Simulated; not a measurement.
Single-point calculation of C₂H₅Si (charge +1)

System: C₂H₅Si, charge +1.
Method: RKS PBE0-D4/def2-TZVPP.

The geometry comes from this level: PBE0-D4/def2-TZVP.

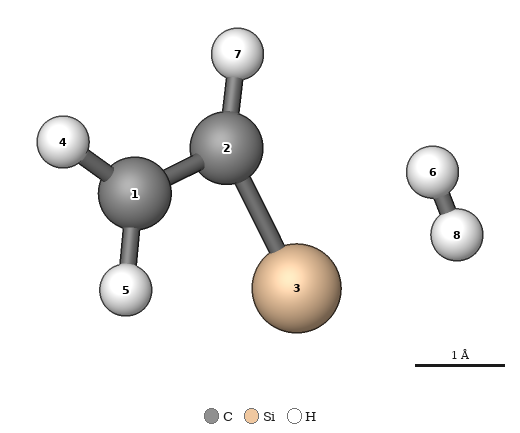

*The input geometry (ball-and-stick view, seen at a tilt; atoms are numbered from 1 in the order of the input).*

## Results in brief

```json
{"quantity": "outcome", "value": "converged"}
{"quantity": "total energy", "value": "−10017.4902 eV"}
{"quantity": "mean-field energy", "value": "−10017.3922 eV"}
{"quantity": "dispersion energy", "value": "−0.0980 eV"}
{"quantity": "SCF solution under orbital rotations", "value": "stable"}
{"quantity": "HOMO", "value": "−13.85 eV"}
{"quantity": "LUMO", "value": "−8.50 eV"}
{"quantity": "hardware", "value": "2 threads of Arm Neoverse V1, 95 GiB of memory available, shared host"}
{"quantity": "wall time", "value": "2.4 s (CPU time 4.4 s)"}
{"quantity": "peak memory", "value": "0.3 GiB"}
```

## The input
```yaml
crystal:
  periodic: [false, false, false]
  atoms:
    - {symbol: C, position_ang: [-0.630780, 0.751601, -0.716568]}
    - {symbol: C, position_ang: [0.179514, -0.277772, -0.394331]}
    - {symbol: Si, position_ang: [-0.859059, -0.906568, 0.927798]}
    - {symbol: H, position_ang: [-0.439306, 1.479447, -1.503513]}
    - {symbol: H, position_ang: [-1.581921, 0.935140, -0.182868]}
    - {symbol: H, position_ang: [0.806527, -2.464926, 1.108410]}
    - {symbol: H, position_ang: [1.114770, -0.479697, -0.899775]}
    - {symbol: H, position_ang: [0.313374, -2.671959, 1.653698]}
basis:
  gaussian: {orbitals: def2-TZVPP}
total_charge: 1
hamiltonian: {xc: pbe0, dispersion: d4}
output: {orbitals: {seedname: orbitals}}
```

Command:
```bash
dft run in.yaml --threads 2 --pin off --events-out ev --progress --plain --max-ram 4352MiB
```

## What the program printed
```
Functional definition: PBE0
  name "PBE0"
  cite "Adamo & Barone, J. Chem. Phys. 110, 6158 (1999) doi:10.1063/1.478522"
  cite "Perdew, Burke & Ernzerhof, Phys. Rev. Lett. 77, 3865 (1996) doi:10.1103/PhysRevLett.77.3865"
  parent pbe
  parameter a = 0.25
  parameter kappa = 0.804
  parameter beta = 0.06672455060314922
  exchange = (1 - a)*pbe_x(kappa = kappa, mu = beta*pi^2/3) + a*exact_x
  correlation = pbe_c(beta = beta)
946 factors; their error is unknown
mean field evaluation 1: about -10004.3919 eV, gradient 7.2e1 eV
mean field evaluation 2: about -9958.5490 eV, gradient 1.3e2 eV
mean field evaluation 4: about -10016.8760 eV, gradient 1.4e1 eV
mean field evaluation 8: about -10017.3782 eV, gradient 1.3e-1 eV
mean field evaluation 16: about -10017.3922 eV, gradient 1.9e-5 eV
mean field -10017.39221361 eV, -368.1323738179 hartree, gradient 1.9e-5 eV, S^2 0.000000; 0 other end points of the search recorded, 0 dependent functions left out
reference -10017.39224157 eV, -368.1323748455 hartree; 15, 15 occupied and 159, 159 virtual orbitals, 946 factors
Total energy: -10017.49024187 eV, -368.1359762900 hartree
```

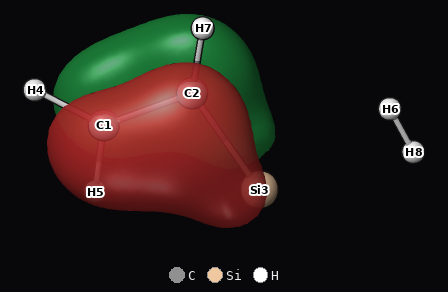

*The HOMO−1 at ±0.15 Å⁻³ᐟ² (green and red are the two phases), seen at a tilt.*

Its energy is −14.85 eV.

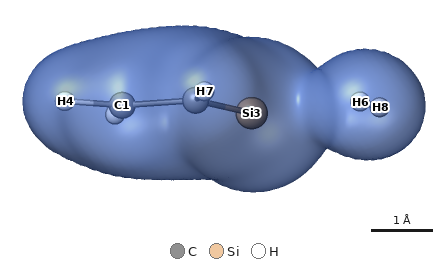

*Isosurface of the total electron density at 0.1 e/Å³ (blue), seen from the side.*

At this value the surface is in one piece. On the grid the lowest density along these lines, outside the cores, is 0.2 e/Å³ (Si···H, 2.24 Å), 2.3 e/Å³ (C–C, 1.35 Å), 0.92 e/Å³ (C–Si, 1.80 Å) and 1.7 e/Å³ (H–H, 0.76 Å).

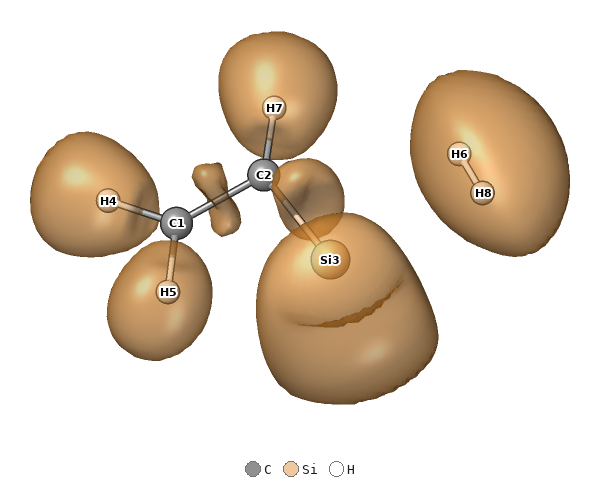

*Isosurface of the electron localisation function at 0.85 (orange), seen at a tilt. Core shells and regions of very low density are left out.*

Values along some short contacts: Si3···H8 (2.24 Å): the ELF climbs to about 1 towards the hydrogen, whose own shell it is; a non-bonded, intermolecular contact. C–C (1.35 Å): the ELF peaks at about 0.90 between the atoms; a multiple bond by its length, whose ELF region spreads away from the axis.

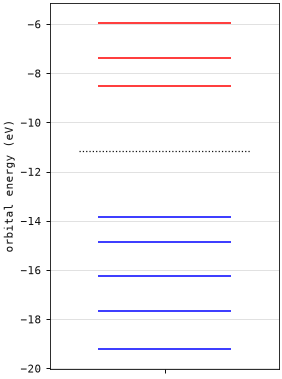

*Orbital energies near the frontier; the dotted line parts filled from empty levels, and levels within 0.02 eV of each other stand side by side.*

Highest filled −13.85 eV, lowest empty −8.50 eV, 5.35 eV apart.
